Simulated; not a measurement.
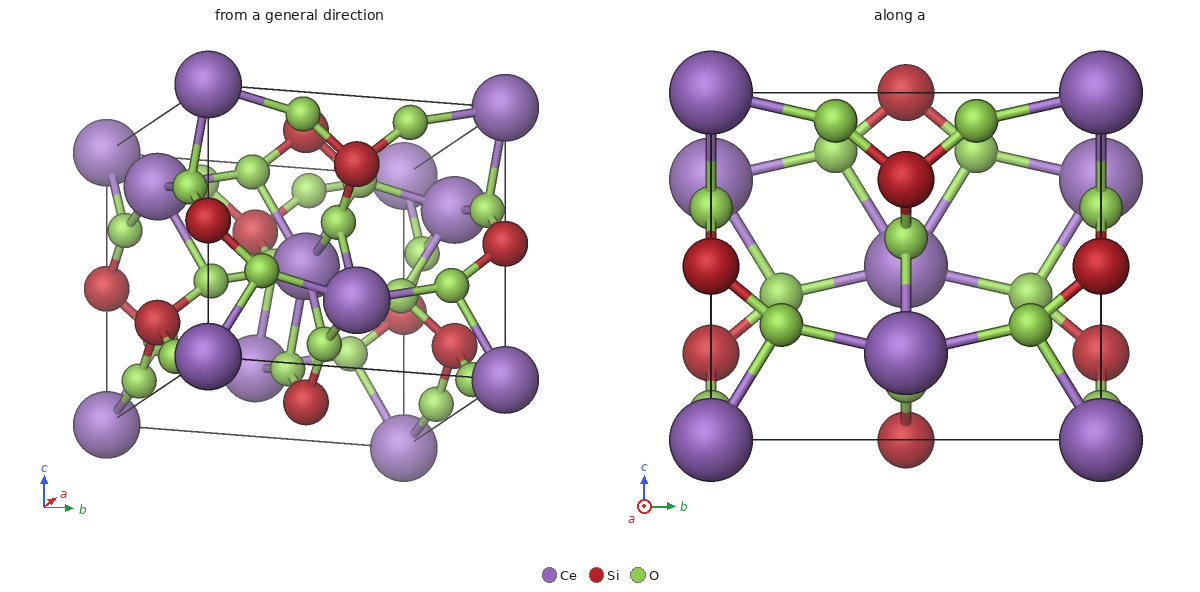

An orthographic ball-and-stick view of the structure, from a general direction and along the a axis. The conventional unit cell is outlined; an atom on or near a face, edge or corner is repeated at each equivalent position.

The composition is CeSiO4.

What lies around Ce?

Answer. Each Ce has eight O.

Describe the connectivity.

Answer. The bonds build a three-dimensional framework.

Its origin is a structure as deposited in the Crystallography Open Database. Earlier steps of the study may have refined or changed the cell and positions. It was run through an electronic-structure code as a DFT input.

At this level of theory the cell isn't at rest (compressed, at 7 GPa), so its distances can differ from those at equilibrium, the more so the softer the solid.

The run behind this (12 atoms in its input) took 60 s on one thread of Intel Xeon 6975P-C (Granite Rapids), with a peak memory of 1 GiB. The host was shared, and the program was a development build.
